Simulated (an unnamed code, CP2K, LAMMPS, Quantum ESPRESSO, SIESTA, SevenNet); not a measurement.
# Amorphous SiO2 (96 atoms): relaxed, then solved by several programs

Aim: relax amorphous SiO2 (96 atoms), then compare forces, pressure and levels from several programs at that geometry.

These are calculated values.

### Step 1. The cell

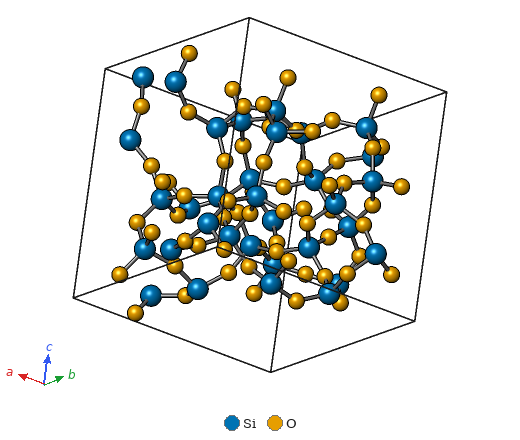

The cell (silicon blue, oxygen orange). Bonds to atoms that aren't drawn are left out. Some periodic images of atoms are drawn too.

The cell holds 96 atoms (32 Si and 64 O), with edges of 11.32, 11.32 and 11.32 Å. Recipe: 96 atoms (32 Si, 64 O) placed at random at 2.2 g/cm³, melted at 5000 K for 10 ps at fixed volume with the Morse and Coulomb pair potential with partial charges (Pedone, Malavasi, Menziani, Cormack and Segre, J. Phys. Chem. B 110, 11780 (2006)). Quenched from 5000 K to 300 K at 50 K/ps and fixed volume, held 5 ps, then minimised at fixed cell. Then the atoms were relaxed with SevenNet l3i5 in the fixed cell. Then the atoms were relaxed with CP2K double zeta, PBE.

Measured values to set the calculation against. A silica glass plate was measured by high-energy x-ray diffraction at 20 K and the Si-O distance was taken from the first PDF peak (“Polyhedral units and network connectivity in calcium aluminosilicate glasses from high-energy x-ray diffraction”, 2000, arxiv:cond-mat/0007490): nearest Si–O distance 1.61 Å; number of O about Si 4. The nearest silicon-silicon distance in amorphous silica was obtained by fitting a symmetric peak to the measured radial distribution (as quoted in “New insights into the origin of the first sharp diffraction peak in amorphous silica from an analysis of chemical and radial ordering”, 2024, arxiv:2403.10632): nearest Si–Si distance 3.08 Å; nearest O–O distance 2.63 Å. The mean Si-O-Si angle was obtained by reanalysing earlier high-energy photon diffraction data in combination with published neutron diffraction data on silica glass (“Bond angle distribution in amorphous germania and silica”, 1996, arxiv:chem-ph/9603004): Si–O–Si angle 148.3 °.

### Step 2. The relaxation

CP2K double zeta (DZVP-MOLOPT-SR, GTH-PBE potentials, 480 Ry; k-points Γ) took 22 geometry steps and reached its thresholds. It started from the geometry that SevenNet l3i5 had relaxed.

```
                                 before           after
      energy (meV/atom)               0            -2.1
Si-O bonds under 2.08 Å  128 at 1.641 Å  128 at 1.643 Å
```

Atoms moved by 0.03 Å r.m.s. and 0.07 Å at most, with the common shift taken off.

### Step 3. Local order after relaxation

Density 2.2 g/cm³, 15.12 Å³ an atom.

g(r), total and by pair (bins of 0.2 Å):

```csv
r (Å),total,O-O,O-Si,Si-Si
1.60,5.95,0.00,13.40,0.00
1.80,0.00,0.00,0.00,0.00
2.00,0.00,0.00,0.00,0.00
2.20,0.00,0.00,0.00,0.00
2.40,0.06,0.14,0.00,0.00
2.60,2.08,4.68,0.00,0.00
2.80,1.32,2.87,0.00,0.41
3.00,0.61,0.44,0.12,3.22
3.20,0.83,0.43,0.46,3.90
3.40,0.73,0.61,1.04,0.00
3.60,0.78,0.52,1.22,0.09
3.80,0.82,0.48,1.31,0.24
4.00,1.22,0.58,2.02,0.56
4.20,1.36,0.97,1.85,0.96
4.40,1.07,0.92,1.20,1.22
4.60,0.90,1.15,0.56,1.22
4.80,0.99,1.31,0.72,0.84
5.00,1.04,1.52,0.55,1.03
5.20,1.07,1.36,0.75,1.25
5.40,0.98,1.09,0.88,0.97
5.60,0.92,0.79,0.94,1.33
```

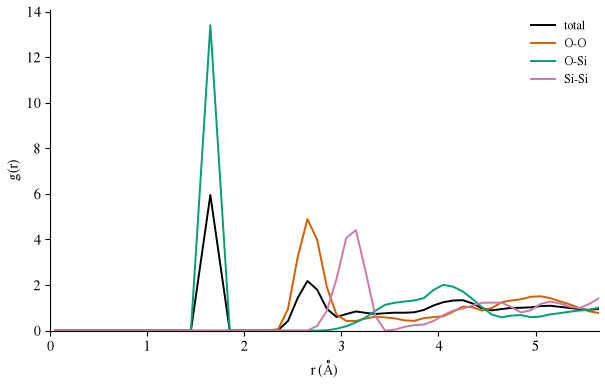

Pair distribution functions, lightly smoothed.

Bonds by pair of elements; cutoffs follow the first minimum of g(r), held within bounds set by covalent radii, and pairs that aren't listed don't count as bonded:

```csv
pair A-B,cutoff (Å),bonds,mean length (Å),spread (Å),shortest (Å),B about A,A about B
O-Si,2.08,128,1.64,0.017,1.60,2,4
```

How many atoms have how many bonded neighbours:

| element | mean | 2 | 4 |
| --- | --- | --- | --- |
| O | 2 | 64 | 0 |
| Si | 4 | 0 | 32 |

Bond angles, per cent of each kind in bins of 5°:

| angle (°) | O-Si-O | Si-O-Si |
| --- | --- | --- |
| 95–100 | 2.1 | 0.0 |
| 100–105 | 20.8 | 0.0 |
| 105–110 | 33.3 | 0.0 |
| 110–115 | 28.1 | 0.0 |
| 115–120 | 11.5 | 0.0 |
| 120–125 | 3.1 | 10.9 |
| 125–130 | 1.0 | 4.7 |
| 130–135 | 0.0 | 7.8 |
| 135–140 | 0.0 | 21.9 |
| 140–145 | 0.0 | 10.9 |
| 145–150 | 0.0 | 14.1 |
| 150–155 | 0.0 | 10.9 |
| 155–160 | 0.0 | 4.7 |
| 160–165 | 0.0 | 3.1 |
| 165–170 | 0.0 | 4.7 |
| 170–175 | 0.0 | 3.1 |
| 175–180 | 0.0 | 3.1 |

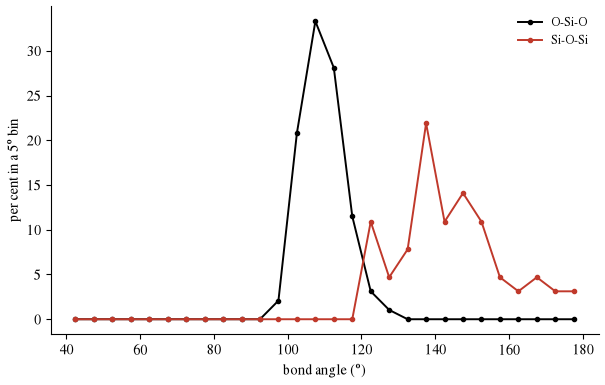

Distributions of the most common bond angles.

Bond angles (no mean is given where the spread exceeds 20°):

```csv
angle,count,mean (°),spread (°)
O-Si-O,192,110,5.4
Si-O-Si,64,144,14.2
```

Oxygen atoms by the number of network formers (Si, P, Ge, B, Al, As, Ga) bound to them:

```csv
network formers bound to O,O atoms,per cent
0,0,0
1,0,0
2,64,100
```

Network units: each former by its oxygen neighbours and how many of them bridge to another former:

| former | O neighbours | bridging O | atoms |
| --- | --- | --- | --- |
| Si | 4 | 4 | 32 |

Rings of the network by King's shortest-path rule, up to 12 atoms, one path for each pair of neighbours; H, halogens, alkali and alkaline-earth atoms are left out, and the last column divides by all other atoms, bonded or not:

| ring size (atoms) | rings | per network atom |
| --- | --- | --- |
| 8 | 10 | 0.104 |
| 10 | 7 | 0.073 |
| 12 | 16 | 0.167 |

By these cutoffs all O atoms have 2 and all Si atoms have 4 bonded neighbours. The O-Si-O angle averages 110° with a spread of 5°. 100 % of the oxygens bridge two formers (Si) and 0 % are non-bridging. The commonest Si unit has 4 oxygens, 4 of them shared with other formers (32 of 32 atoms). Rings of 12 atoms are the most common (48 % of those counted); sizes run from 8 to 12, where the search stops.

Calculation beside experiment:

| quantity | measured | this cell | difference | method of the measurement |
| --- | --- | --- | --- | --- |
| nearest Si–O distance | 1.61 Å | 1.64 Å | +2.0 % | high-energy XRD, PDF Gaussian fit |
| nearest Si–Si distance | 3.08 Å | 3.13 Å | +1.6 % | diffraction, Gaussian radial peak fit |
| nearest O–O distance | 2.63 Å | 2.67 Å | +1.5 % | diffraction, Gaussian radial peak fit |
| number of O about Si | 4 | 4 | +0.0 % | high-energy XRD, PDF Gaussian fit |
| Si–O–Si angle | 148.3 ° | 144 ° | -2.8 % | x-ray and neutron diffraction, model fit |

The cell differs from the measured distances by up to 2.0 %, neighbour counts by up to 0.0 % and angles by up to 2.8 %. Distances of this cell are positions of the first main peak of g(r), or bond means where the peak is narrow; means over all bonds within a cutoff lie farther out for broad shells. The network descends from the steps of the recipe above, so the comparison tests them together. Our coordination numbers hang on a cutoff, and experiments count neighbours in their own ways.

### Step 4. The plane-wave reference

Quantum ESPRESSO 7.5: Kohn-Sham DFT, PBE, SSSP efficiency 1.3.0 pseudopotentials, plane waves. Its input for the relaxed cell:

```
&control
  calculation = 'scf'
  pseudo_dir = './pseudo'
  outdir = './tmp'
  disk_io = 'none'
  tprnfor = .true.
  tstress = .true.
/
&system
  ibrav = 0
  nat = 96
  ntyp = 2
  ecutwfc = 60
  ecutrho = 480
  nosym = .true.
  occupations = 'smearing'
  smearing = 'fd'
  degauss = 0.003675
/
&electrons
  conv_thr = 4.8e-07
  electron_maxstep = 100
  mixing_beta = 0.4
  mixing_mode = 'plain'
  diagonalization = 'david'
/
ATOMIC_SPECIES
Si 28.085 Si.upf
O 15.999 O.upf
CELL_PARAMETERS angstrom
11.32160 0.00000 0.00000
0.00000 11.32160 0.00000
0.00000 0.00000 11.32160
ATOMIC_POSITIONS crystal
Si 0.63555 0.01277 0.12521
Si 0.56097 0.76336 0.03473
Si 0.73974 0.48293 0.71839
[... 91 atom lines left out ...]
O 0.66082 0.36718 0.76647
O 0.09241 0.71398 0.54069
K_POINTS gamma
```

Elapsed: 3 min, on 4 MPI ranks of Arm Neoverse V2, shared host; peak memory 5 GiB; 12 min of CPU time.

### Step 5. All levels at this geometry

CPU times are from a shared host and are rough.

```
                level                    basis or training data  k-points  own r.m.s. force (meV/Å)  difference from the reference (meV/Å)  pressure (GPa)  Kohn-Sham gap (eV)  CPU time  memory (GiB)
              QE, PBE   plane waves, SSSP efficiency, 60/480 Ry         Γ                        77                                      -           -2.72                5.04    12 min           5.0
CP2K triple zeta, PBE     TZV2P-UZH, GTH-PBE potentials, 600 Ry         Γ                       126                                     77           -4.09                5.02         -             -
      SIESTA DZP, PBE  DZP orbitals, shift 0.01 Ry, mesh 400 Ry         Γ                       150                                    166           -0.34                5.37         -             -
        SevenNet l3i5        trained on PBE(+U) plane-wave data         -                        84                                     24           -2.87                   -         -             -
```

The gap is the spacing of the highest filled and lowest empty Kohn-Sham level on the mesh; a dash marks partly filled levels, a spacing under 0.15 eV or a method without such levels.

### Step 6. What came out

Relaxation in the fixed cell lowers the energy by 2 meV/atom at its own level and moves atoms by up to 0.07 Å. The reference finds an r.m.s. force of 77 meV/Å there and a pressure of -2.72 GPa, at a geometry that CP2K double zeta made. Forces differ from the reference's by 24 meV/Å (SevenNet l3i5), 77 meV/Å (CP2K triple zeta, PBE) and 166 meV/Å (SIESTA DZP, PBE).

CP2K double zeta is at its own minimum here, so the reference's force is itself a measure of how the two differ. Pressures lie -0.1 GPa (SevenNet l3i5), -1.4 GPa (CP2K triple zeta, PBE) and +2.4 GPa (SIESTA DZP, PBE) from the reference's. The highest filled and lowest empty levels lie 5.04 eV apart in the reference, against 5.02 eV in CP2K triple zeta, PBE and 5.37 eV in SIESTA DZP, PBE. By these cutoffs all O atoms have 2 and all Si atoms have 4 bonded neighbours. 100 % of the oxygens bridge two formers (Si) and 0 % are non-bridging.

**Limits.** The density was set by the recipe and held. One sample of a disordered cell; defect or tail levels can set the gap. Gaps are read on the mesh, which holds the band edges only if they fold onto it, and semilocal functionals tend to put them under measured ones. The quench rate of 50 K/ps is many orders above laboratory rates, so the cell is likely richer in defects and strain than a real sample. The reference samples only Γ, in a cell whose shortest periodic width is 11 Å. The plane-wave runs aren't exact: their cutoffs and mesh weren't converged further here. SIESTA's automatically made basis is far from complete, and its potentials were converted by us (checked for H, C, O, Si, Ge and Ca alone). Where levels are smeared, the DFT runs use Fermi–Dirac occupations at 580 K (0.05 eV), and energies are free energies.

[Logs are printed without paths, hosts, clocks, repeated set-up lines and the standing remarks that a program may print on its own settings, such as how far it seeks lower states.]

[Hosts, paths, dates, database ids (printed as entryN), source tags and the programs' standing remarks are cut or masked in the printed files.]
